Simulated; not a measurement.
# Charge state +1 of Ni_Mg in MgH2 (P4_2/mnm)

One charge state (+1) of a substitutional impurity in MgH2 (P4_2/mnm), run in a cell of 72 host atoms with 1 Mg taken out and 1 Ni put in.

Program: an electronic-structure code. Level of theory: plane-wave PAW DFT, PBEsol; relaxation and single points of a defect supercell at fixed charge in a uniform background. Results are calculated unless marked as measured.

## 1. The starting structure

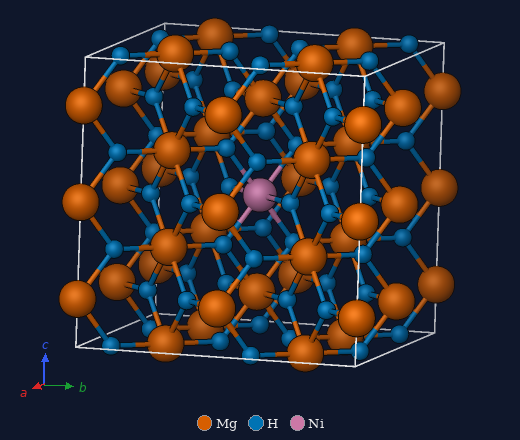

The cell as given, slightly off an axis (magnesium orange, hydrogen blue, nickel pink). Some periodic images of atoms are drawn too.

The cell holds 72 atoms: 23 Mg, 48 H and 1 Ni. Cell: a = 8.954 Å, b = 8.954 Å, c = 9.023 Å, α = 90.0°, β = 90.0°, γ = 90.0°. It derives from MgH2 (space group P4_2/mnm). Nearest the centre at fractional (0.500, 0.500, 0.667): Ni68 at 0.00 Å, H15 at 1.93 Å, H71 at 1.93 Å, H28 at 1.95 Å, H48 at 1.95 Å, H34 at 1.95 Å, H54 at 1.95 Å, Mg62 at 3.01 Å. The cell carries charge +1.

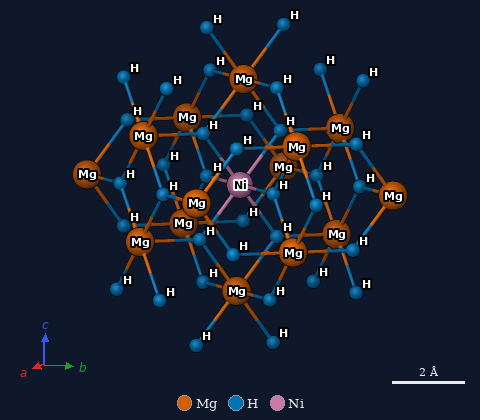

The atoms within 5 Å of the centre.

Screening for the image-charge correction: ε∞ = (4.16, 4.16, 4.21), ε0 = (11.89, 11.89, 8.50), from a response run on this crystal (DFPT, PBEsol) at that run's own cell.

The cell's shortest repeat is 9.0 Å.

The total moment is held at 3 μB.

## 2. Relaxing the atoms, PBEsol

Random displacements of about 0.05 Å break the site symmetry at the start, so that the relaxation can reach a distorted minimum if there is one. Forces are taken at one point at (¼, ¼, ¼). The cell holds 1 electron fewer than the neutral one, with a uniform background that keeps it neutral on the whole. The moment is locked at 3 μB to get this spin state; other moments, where tried, are runs of their own.

Contents of qp1_M3.relax/input.yaml:

```yaml
crystal:
  lattice:
    - [8.95437031, 0.0, 0.0]
    - [0.0, 8.95437031, 0.0]
    - [0.0, 0.0, 9.0232221]
  atoms:
    - { symbol: Mg, position: [0.25, 0.25, 0.16666667] }
    - { symbol: Mg, position: [0.0, 0.0, 0.0] }
    - { symbol: H, position: [0.34777188, 0.34777188, 0.0] }
    - { symbol: H, position: [0.40222812, 0.09777188, 0.16666667] }
    - { symbol: H, position: [0.15222812, 0.15222812, 0.0] }
    - { symbol: H, position: [0.09777188, 0.40222812, 0.16666667] }
    - { symbol: Mg, position: [0.25, 0.25, 0.5] }
    - { symbol: Mg, position: [0.0, 0.0, 0.33333333] }
    - { symbol: H, position: [0.34777188, 0.34777188, 0.33333333] }
    - { symbol: H, position: [0.40222812, 0.09777188, 0.5] }
    - { symbol: H, position: [0.15222812, 0.15222812, 0.33333333] }
    - { symbol: H, position: [0.09777188, 0.40222812, 0.5] }
    - { symbol: Mg, position: [0.25, 0.25, 0.83333333] }
    - { symbol: Mg, position: [0.0, 0.0, 0.66666667] }
    - { symbol: H, position: [0.34777188, 0.34777188, 0.66666667] }
    - { symbol: H, position: [0.40222812, 0.09777188, 0.83333333] }
    - { symbol: H, position: [0.15222812, 0.15222812, 0.66666667] }
    - { symbol: H, position: [0.09777188, 0.40222812, 0.83333333] }
    - { symbol: Mg, position: [0.25, 0.75, 0.16666667] }
    - { symbol: Mg, position: [0.0, 0.5, 0.0] }
    - { symbol: H, position: [0.34777188, 0.84777188, 0.0] }
    - { symbol: H, position: [0.40222812, 0.59777188, 0.16666667] }
    - { symbol: H, position: [0.15222812, 0.65222812, 0.0] }
    - { symbol: H, position: [0.09777188, 0.90222812, 0.16666667] }
    - { symbol: Mg, position: [0.25, 0.75, 0.5] }
    - { symbol: Mg, position: [0.0, 0.5, 0.33333333] }
    - { symbol: H, position: [0.34777188, 0.84777188, 0.33333333] }
    - { symbol: H, position: [0.40222812, 0.59777188, 0.5] }
    - { symbol: H, position: [0.15222812, 0.65222812, 0.33333333] }
    - { symbol: H, position: [0.09777188, 0.90222812, 0.5] }
    - { symbol: Mg, position: [0.25, 0.75, 0.83333333] }
    - { symbol: Mg, position: [0.0, 0.5, 0.66666667] }
    - { symbol: H, position: [0.34777188, 0.84777188, 0.66666667] }
    - { symbol: H, position: [0.40222812, 0.59777188, 0.83333333] }
    - { symbol: H, position: [0.15222812, 0.65222812, 0.66666667] }
    - { symbol: H, position: [0.09777188, 0.90222812, 0.83333333] }
    - { symbol: Mg, position: [0.75, 0.25, 0.16666667] }
    - { symbol: Mg, position: [0.5, 0.0, 0.0] }
    - { symbol: H, position: [0.84777188, 0.34777188, 0.0] }
    - { symbol: H, position: [0.90222812, 0.09777188, 0.16666667] }
    - { symbol: H, position: [0.65222812, 0.15222812, 0.0] }
    - { symbol: H, position: [0.59777188, 0.40222812, 0.16666667] }
    - { symbol: Mg, position: [0.75, 0.25, 0.5] }
    - { symbol: Mg, position: [0.5, 0.0, 0.33333333] }
    - { symbol: H, position: [0.84777188, 0.34777188, 0.33333333] }
    - { symbol: H, position: [0.90222812, 0.09777188, 0.5] }
    - { symbol: H, position: [0.65222812, 0.15222812, 0.33333333] }
    - { symbol: H, position: [0.59777188, 0.40222812, 0.5] }
    - { symbol: Mg, position: [0.75, 0.25, 0.83333333] }
    - { symbol: Mg, position: [0.5, 0.0, 0.66666667] }
    - { symbol: H, position: [0.84777188, 0.34777188, 0.66666667] }
    - { symbol: H, position: [0.90222812, 0.09777188, 0.83333333] }
    - { symbol: H, position: [0.65222812, 0.15222812, 0.66666667] }
    - { symbol: H, position: [0.59777188, 0.40222812, 0.83333333] }
    - { symbol: Mg, position: [0.75, 0.75, 0.16666667] }
    - { symbol: Mg, position: [0.5, 0.5, 0.0] }
    - { symbol: H, position: [0.84777188, 0.84777188, 0.0] }
    - { symbol: H, position: [0.90222812, 0.59777188, 0.16666667] }
    - { symbol: H, position: [0.65222812, 0.65222812, 0.0] }
    - { symbol: H, position: [0.59777188, 0.90222812, 0.16666667] }
    - { symbol: Mg, position: [0.75, 0.75, 0.5] }
    - { symbol: Mg, position: [0.5, 0.5, 0.33333333] }
    - { symbol: H, position: [0.84777188, 0.84777188, 0.33333333] }
    - { symbol: H, position: [0.90222812, 0.59777188, 0.5] }
    - { symbol: H, position: [0.65222812, 0.65222812, 0.33333333] }
    - { symbol: H, position: [0.59777188, 0.90222812, 0.5] }
    - { symbol: Mg, position: [0.75, 0.75, 0.83333333] }
    - { symbol: Ni, position: [0.5, 0.5, 0.66666667], spin: 3.0 }
    - { symbol: H, position: [0.84777188, 0.84777188, 0.66666667] }
    - { symbol: H, position: [0.90222812, 0.59777188, 0.83333333] }
    - { symbol: H, position: [0.65222812, 0.65222812, 0.66666667] }
    - { symbol: H, position: [0.59777188, 0.90222812, 0.83333333] }
  host:
    repeats: [2, 2, 3]
    atoms:
      - { symbol: Mg, position: [0.5, 0.5, 0.5] }
      - { symbol: Mg, position: [0.0, 0.0, 0.0] }
      - { symbol: H, position: [0.69554375, 0.69554375, 0.0] }
      - { symbol: H, position: [0.80445625, 0.19554375, 0.5] }
      - { symbol: H, position: [0.30445625, 0.30445625, 0.0] }
      - { symbol: H, position: [0.19554375, 0.80445625, 0.5] }
total_charge: 1
basis:
  ecutwfc: 420
  xc_grid: 2
hamiltonian:
  xc: pbesol
kpoints:
  mp_grid: { grid: [1, 1, 1], shift: [0.25, 0.25, 0.25] }
magnetization:
  spin_polarized: true
  initial_magnetization: 3
  spin_locking: { lock_magnetization: hard }
scf:
  occupations: { method: fixed }
  max_iter: 80
output:
  forces: true
  charged_corrections:
    epsilon: [4.16, 4.16, 4.21]
    static_epsilon: [11.89, 11.89, 8.5]
    defect_position: [0.5, 0.5, 0.666667]
relax:
  f_tol: 0.02
  max_steps: 80
  random_displacement: { amplitude: 0.05, seed: 9598 }
checkpoint:
  write: "../qp1_M3.relax.run"
  compress: false
  write_wavefunctions: true
  write_every: 100000
```

On the command line:

```console
dft run input.yaml --threads 4 --pin off --max-ram 7536MiB --backend cpu --events-out ev --progress --plain --runs-dir out
```

Numbers of over 12 decimals in the logs are rounded to 6 here.

The log of the run:

```text
[... repeated set-up lines and file paths are left out, and long positions are rounded to six places ...]
Engine: dft, aarch64-unknown-linux-gnu
Pseudopotentials: kind: paw
Pseudopotential: Mg, paw, valence charge 10, recommended cutoff 420 eV (normal), Mg.paw
Pseudopotential: H, paw, valence charge 1, recommended cutoff 420 eV (normal), H.paw
Pseudopotential: Ni, paw, valence charge 18, recommended cutoff 420 eV (normal), Ni.paw
Functional definition: PBEsol
  exchange = pbesol_x
  correlation = pbesol_c
Crystal: 72 atoms, lattice volume = 723.489 Å³
Basis set: ecut = 420 eV, 14111 PW (Γ), exchange–correlation on 120×120×128 points (8 copies of the dense FFT grid, shifted against one another)
Bands: 221, of which v1, the nominal top of the filled ones, is band 148 counted from 1 (147 counted from 0)
Symmetry: 1 space group operations
k-points: 1
Non-local potential: Mg, projectors of the file, l = 0: 3, l = 1: 2, l = 2: 1
Non-local potential: H, projectors of the file, l = 0: 2, l = 1: 1
Non-local potential: Ni, projectors of the file, l = 0: 3, l = 1: 2, l = 2: 3, l = 3: 1
PAW form: soft (Blöchl's): semilocal exchange-correlation on the pseudo side does not see the compensation charge
PAW frozen core: Mg, regenerated for the run's functional, and the local potential with it (the file was generated under x = pbe(κ = 0.804, μ = 0.219515), c = pbe(β = 0.066725))
PAW frozen core: Ni, regenerated for the run's functional, and the local potential with it (the file was generated under x = pbe(κ = 0.804, μ = 0.219515), c = pbe(β = 0.066725))
PAW one-centre angular grid: Mg, 110 points (default); XC on 64 Gauss nodes
PAW one-centre angular grid: H, 110 points (default); XC on 64 Gauss nodes
PAW one-centre angular grid: Ni, 590 points (default); XC on 64 Gauss nodes
Initial density: superposition of atomic densities (chi_scale 0.1, normalization cell, long waves kept (reshape's long-wave potential 0.40 eV rms))
Starting moments: Σ|m| = 3 μB on 1 of 72 sites
Initial wavefunctions: pseudopotential atomic-orbital guess
Functional: x = pbesol(κ = 0.804, μ = 0.123457), c = pbesol(β = 0.046)
SCF iter   1: F=—  HF=-50568.965761 eV  |F-HF|=—  |Δ(HF+E_count)|=         —  Δρ=1.01e-1 (↑6.94e-2 ↓1.01e-1)  dr2=2.37e2  dr2_m=2.13e0  M=3.000 μB ∫|m|=5.799 μB  β_m=0.30  ethr=3.10e-3  ⟨swp⟩=5.0  Hψ=1246  notcnv=0  defer=133
preconditioner: auto → Resta (q_TF=auto, 2.349 Å⁻¹)  ε∞=2.7  [insulator: Δε(μ)=0.071 eV  Ē_g=10.843 eV  n_scr=170 (ndim 8)  ℏωp=14.0 eV  f_vac=0.000  ε∞_Penn≈2.7]
spin=Collinear: Resta preconditioning applied to the charge; magnetization (m = ρ↑ − ρ↓) channel mixes plain (no charge-response kernel on spin).
SCF iter   2: F=—  HF=-50576.110137 eV  |F-HF|=—  |Δ(HF+E_count)|=    7.14e0  Δρ=1.29e-1 (↑3.28e-2 ↓1.29e-1)  dr2=1.41e2  dr2_m=2.01e1  M=3.000 μB ∫|m|=3.026 μB  β_m=0.24  ethr=3.10e-3  ⟨swp⟩=3.5  Hψ=881  notcnv=0  defer=143
SCF iter   3: F=—  HF=-50551.887122 eV  |F-HF|=—  |Δ(HF+E_count)|=    2.42e1  Δρ=7.42e-2 (↑2.38e-2 ↓7.42e-2)  dr2=4.23e1  dr2_m=9.24e0  M=3.000 μB ∫|m|=3.023 μB  β_m=0.19  ethr=3.10e-3  ⟨swp⟩=4.0  Hψ=866  notcnv=0  defer=141
SCF iter   4: F=—  HF=-50549.990717 eV  |F-HF|=—  |Δ(HF+E_count)|=    1.90e0  Δρ=3.73e-2 (↑2.38e-2 ↓3.73e-2)  dr2=2.58e1  dr2_m=7.95e-1  M=3.000 μB ∫|m|=3.134 μB  β_m=0.32  ethr=3.10e-3  ⟨swp⟩=3.5  Hψ=721  notcnv=0  defer=140
SCF iter   5: F=—  HF=-50548.456578 eV  |F-HF|=—  |Δ(HF+E_count)|=    1.53e0  Δρ=4.08e-2 (↑1.83e-2 ↓4.08e-2)  dr2=2.78e1  dr2_m=9.98e-1  M=3.000 μB ∫|m|=3.241 μB  β_m=0.41  ethr=3.10e-3  ⟨swp⟩=2.0  Hψ=472  notcnv=0  defer=139
SCF iter   6: F=—  HF=-50546.937144 eV  |F-HF|=—  |Δ(HF+E_count)|=    1.52e0  Δρ=4.02e-2 (↑1.10e-2 ↓4.02e-2)  dr2=2.08e1  dr2_m=1.44e0  M=3.000 μB ∫|m|=3.244 μB  β_m=0.71  ethr=3.10e-3  ⟨swp⟩=2.0  Hψ=387  notcnv=0  defer=141
SCF iter   7: F=—  HF=-50545.353458 eV  |F-HF|=—  |Δ(HF+E_count)|=    1.58e0  Δρ=1.58e-2 (↑3.34e-3 ↓1.58e-2)  dr2=7.82e-1  dr2_m=5.22e-1  M=3.000 μB ∫|m|=3.172 μB  β_m=0.57  ethr=3.10e-3  ⟨swp⟩=2.0  Hψ=427  notcnv=0  defer=141
SCF iter   8: F=—  HF=-50545.383441 eV  |F-HF|=—  |Δ(HF+E_count)|=   3.00e-2  Δρ=1.57e-2 (↑2.13e-3 ↓1.57e-2)  dr2=1.10e0  dr2_m=4.95e-1  M=3.000 μB ∫|m|=3.165 μB  β_m=0.57  ethr=2.65e-4  ⟨swp⟩=2.0  Hψ=461  notcnv=0  defer=141
SCF iter   9: F=—  HF=-50545.388840 eV  |F-HF|=—  |Δ(HF+E_count)|=   5.40e-3  Δρ=9.33e-3 (↑7.19e-4 ↓9.33e-3)  dr2=8.27e-1  dr2_m=1.29e-1  M=3.000 μB ∫|m|=3.130 μB  β_m=0.43  ethr=2.65e-4  ⟨swp⟩=2.5  Hψ=352  notcnv=0  defer=143
SCF iter  10: F=—  HF=-50545.410512 eV  |F-HF|=—  |Δ(HF+E_count)|=   2.17e-2  Δρ=2.78e-2 (↑5.18e-4 ↓2.78e-2)  dr2=5.83e0  dr2_m=1.24e0  M=3.000 μB ∫|m|=3.140 μB  β_m=0.53  ethr=2.65e-4  ⟨swp⟩=2.0  Hψ=382  notcnv=0  defer=143  recentre
SCF iter  11: F=—  HF=-50545.414090 eV  |F-HF|=—  |Δ(HF+E_count)|=   3.58e-3  Δρ=1.24e-2 (↑3.37e-4 ↓1.24e-2)  dr2=9.99e-1  dr2_m=2.65e-1  M=3.000 μB ∫|m|=3.150 μB  β_m=0.52  ethr=2.65e-4  ⟨swp⟩=3.0  Hψ=348  notcnv=0  defer=142
SCF iter  12: F=—  HF=-50545.405275 eV  |F-HF|=—  |Δ(HF+E_count)|=   8.81e-3  Δρ=1.14e-2 (↑2.90e-4 ↓1.14e-2)  dr2=8.53e-1  dr2_m=2.24e-1  M=3.000 μB ∫|m|=3.148 μB  β_m=0.76  ethr=2.65e-4  ⟨swp⟩=1.0  Hψ=458  notcnv=0  defer=139
[...]
relax step   2: F+E_penalty+E_count = -50546.56389686 eV  Δ(F+E_penalty+E_count) = -1.185e0 eV  max|allowed force component| = 4.677e-1 eV/Å  Δτ_max = 0.1949 Å  (27 SCF iters, dr2 threshold 5.42e-5 eV, accepted)
relax step   3: F+E_penalty+E_count = -50546.73983283 eV  Δ(F+E_penalty+E_count) = -1.759e-1 eV  max|allowed force component| = 1.485e-1 eV/Å  Δτ_max = 0.1365 Å  (28 SCF iters, dr2 threshold 1.37e-5 eV, accepted)
relax step   4: F+E_penalty+E_count = -50546.66021733 eV  Δ(F+E_penalty+E_count) = +7.962e-2 eV  max|allowed force component| = 2.014e-1 eV/Å  Δτ_max = 0.2000 Å  (13 SCF iters, dr2 threshold 2.22e-6 eV, rejected (line search))
relax step   5: F+E_penalty+E_count = -50546.76336558 eV  Δ(F+E_penalty+E_count) = -2.353e-2 eV  max|allowed force component| = 4.234e-2 eV/Å  Δτ_max = 0.0365 Å  (25 SCF iters, accepted)
[...]
relax step   6: F+E_penalty+E_count = -50546.76533978 eV  Δ(F+E_penalty+E_count) = -1.974e-3 eV  max|allowed force component| = 6.912e-3 eV/Å  Δτ_max = 0.0106 Å  (14 SCF iters, accepted)
NSCF: frozen V_eff on 1 k-points
the band table was solved once a step of the walk had ended and its energy, with any forces and stress, was formed, with the checks that follow a solve (2142 applications of the Hamiltonian). They found nothing against the state; [...]
SCF converged after 14 iterations
Stability checked in part: among states of this total moment the steps that led to this state did not find it unstable. No probe was made; neither looks for a lower state of another moment (fixed_total_moment; see scf.lower_state_search)
Magnetization: 3.0000 μB (149.0000 up, 146.0000 down)
Absolute magnetization: 3.1300 μB (∫|ρ↑−ρ↓|, with the PAW one-centre terms)
Spin contamination: 0.0085 ħ² per cell (⟨S²⟩ above its minimum at these occupations)
Per-site moments (μB) at R_I (Å): [(0.000921814, 0.793113), (0.00063784, 0.799389), (0.00558328, 0.784788), [... 69 left out ...]
Free energy (F): -50546.765340 eV
Harris-Foulkes:  -50546.765340 eV  (|F-HF|=5.20e-8)
Internal energy: -50546.765340 eV  (E = F + TS)
E sigma→0 (E₀):  -50546.765340 eV
Fermi energy:    2.735280 (↑ 3.439313, ↓ 1.966385) eV
--- Per-component energies (eV) ---
  E_band       = -9123.908053
  E_kinetic    = 2667.693461
  E_local      = -45171.849601  (includes V_loc(G=0)·N_el)
  E_nonlocal   = 2902.416041
  E_hartree    = 16572.557070
  E_xc         = -1163.343586
  E_vxc        = -1511.439986  (∫ρ·V_xc dr)
  E_paw        = -8079.106200  (= ΣΔE_a)
  E_vpaw       = -1155.805692  (= ΣTr[D̂ρ^β])
  E_aug_tail   = -0.058793  (compensation charges beyond the density's cutoff)
  E_ewald      = -18276.624853
  E_core_change = 1.551121  (= ΣΔE_core)
  E_smearing   = -0.000000  (= −TS)
  E_closure    = -0.000000  (closes the sum)
  E_deformation_potential = 10.218182  (in the stress; not in F)
  Σ components = -50546.765340   (vs F -50546.765340, Δ=0.00e0)
--- Forces (eV/Å), atoms counted from 1 ---
  atom   1  Mg    -0.00102611    -0.00002744    -0.00021034
  atom   2  Mg    -0.00172036     0.00078338    -0.00168843
  [... 12 atoms left out ...]
  atom  15  H      0.00264904     0.00430603     0.00082045
  [... 12 atoms left out ...]
  atom  28  H      0.00109962    -0.00448273     0.00618423
  [... 5 atoms left out ...]
  atom  34  H      0.00282490    -0.00362568    -0.00073046
  [... 13 atoms left out ...]
  atom  48  H     -0.00050558     0.00115113     0.00285441
  [... 4 atoms left out ...]
  atom  53  H     -0.00163964     0.00116658    -0.00028317
  atom  54  H      0.00011044     0.00215866    -0.00348555
  [... 1 atom left out ...]
  atom  56  Mg    -0.00238901     0.00348998    -0.00293985
  [... 5 atoms left out ...]
  atom  62  Mg     0.00175741     0.00300339    -0.00167447
  [... 5 atoms left out ...]
  atom  68  Ni    -0.00336450     0.00024836    -0.00363741
  [... 2 atoms left out ...]
  atom  71  H     -0.00448238    -0.00691210     0.00134192
  [... 1 atom left out ...]
  max |Σ_I F_I| component: 2.75e-6 eV/Å
--- Charged-cell corrections in eV (Makov–Payne, q = +1.000 e, ε = [11.890, 11.890, 8.500]) ---
  F (periodic)     = -50546.765340  (uncorrected; the corrections below are reported, never added to it)
  E_corr1          = +0.211756  (monopole, q²α_M/2ε̄L, of the cell on which ε is isotropic)
  F Makov-Payne    = -50546.553584  (F + E_corr1; no measured alignment; for a localised charge, not one spread in a band: unchecked)
  no potential alignment in this run, which stands beside a crystal: run the host's input off dft write-host-input, and read the two finished runs by dft place-levels (neither reads a slab, a wire or a sheet, whose cell leaves a vacuum)
--- Band table (eV) ---
  k-point 0 ↑: bands = ["-100.7848", "-71.3424", "-71.3412", "-71.2643", [... 213 left out ...] "13.0398", "13.0594", "13.1092", "13.1567"]
  k-point 0 ↓: bands = ["-99.2247", "-71.3355", "-71.3343", "-71.2574", [... 213 left out ...] "13.0866", "13.1088", "13.1561", "13.2121"]
--- Relaxed structure (6 steps of the walk, 5 accepted, 0 SCFs on fresh bases) ---
  F+E_penalty+E_count = -50546.76533978 eV   max|allowed force component| = 6.912e-3 eV/Å
  atoms:
    - { symbol: Mg, position: [0.250103, 0.250892, 0.166068] }
    - { symbol: Mg, position: [0.000169, 0.000327, -0.001178] }
    [... 12 atoms left out ...]
    - { symbol: H, position: [0.366588, 0.366843, 0.665990] }
    [... 12 atoms left out ...]
    - { symbol: H, position: [0.414110, 0.592834, 0.527423] }
    [... 5 atoms left out ...]
    - { symbol: H, position: [0.413876, 0.592636, 0.804920] }
    [... 13 atoms left out ...]
    - { symbol: H, position: [0.585862, 0.407297, 0.527105] }
    [... 4 atoms left out ...]
    - { symbol: H, position: [0.657485, 0.144244, 0.666139] }
    - { symbol: H, position: [0.585610, 0.407048, 0.805439] }
    [... 1 atom left out ...]
    - { symbol: Mg, position: [0.499861, 0.500019, -0.007186] }
    [... 5 atoms left out ...]
    - { symbol: Mg, position: [0.499818, 0.500124, 0.339737] }
    [... 5 atoms left out ...]
    - { symbol: Ni, position: [0.500296, 0.499967, 0.666262] }
    [... 2 atoms left out ...]
    - { symbol: H, position: [0.633686, 0.633283, 0.666461] }
    [... 1 atom left out ...]
```

It took 4.7 min on 4 threads of Arm Neoverse N1, shared host; peak memory 1.9 GiB.

Relaxation path:

```
step  energy less that of the first step (eV)  largest force component (eV/Å)
   1                                   0.0000                          0.9315
   2                                  -1.1848                          0.4677
   3                                  -1.3607                          0.1485
   4                                  -1.2811                          0.2014
   5                                  -1.3842                          0.0423
   6                                  -1.3862                          0.0069
```

Relaxation step 4 was tried and not accepted.

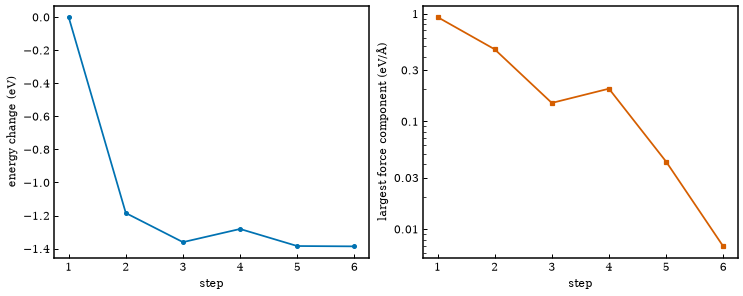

Energy and largest force along the relaxation.

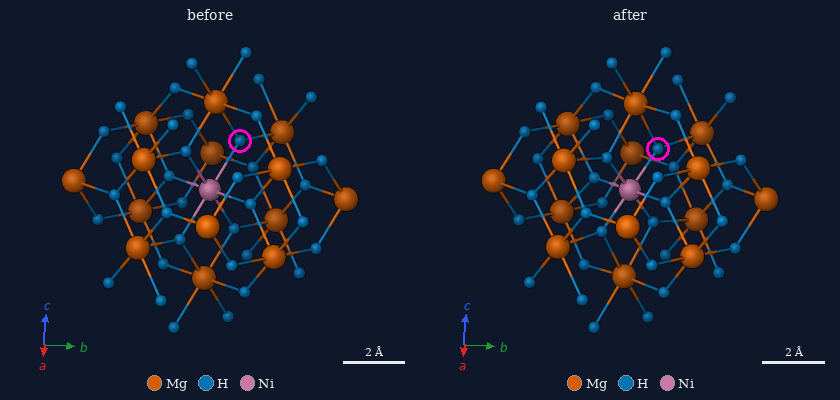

Before and after: the atoms that start within 5 Å of the centre. H34, which moves most, is ringed if it is among them.

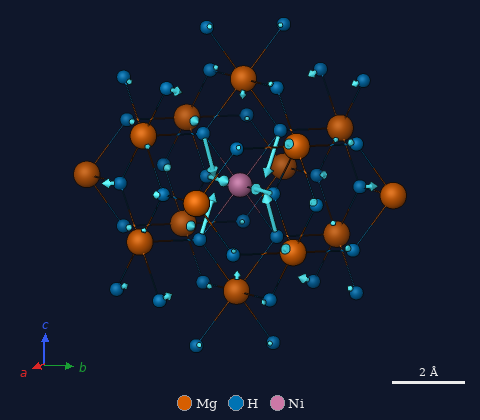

Displacements in the relaxation from the typed sites near the centre, exaggerated, the mean shift taken out; the longest in the cell stands for 0.28 Å.

The atoms that moved most (Å, from the sites as typed, ahead of the random displacement, the mean shift of all atoms taken out):

```
atom      dx      dy      dz  length
 H34   0.105  -0.047  -0.253   0.278
 H28   0.107  -0.045   0.251   0.277
 H54  -0.108   0.042  -0.248   0.274
 H48  -0.106   0.044   0.248   0.274
 H15   0.169   0.170  -0.002   0.240
 H71  -0.165  -0.171   0.002   0.237
Mg61  -0.064  -0.059   0.007   0.087
 H53   0.048  -0.072  -0.001   0.087
```

The largest force component ends at 0.0069 eV/Å, within the tolerance of 0.02 eV/Å. The energy fell by 1.39 eV, counted from the randomly displaced start.

Neighbours of Ni68 at the end:

```
atom  distance (Å)
 H71         1.689
 H48         1.689
 H34         1.689
 H54         1.689
 H15         1.689
 H28         1.690
Mg62         2.946
Mg56         2.947
```

[end of part 1 of 2]

[Logs are printed without paths, hosts, clocks, repeated set-up lines and the standing remarks that a program may print on its own settings, such as how far it seeks lower states.]

[Hosts, paths, dates, database ids (printed as entryN), source tags and the programs' standing remarks are cut or masked in the printed files.]

[A defect's name tells the site on which it was built; relaxed atoms can leave that site.]

[For some hosts the program warned that the k-mesh of the response run may be too coarse for force constants and the static dielectric constant; such warnings are not shown here.]
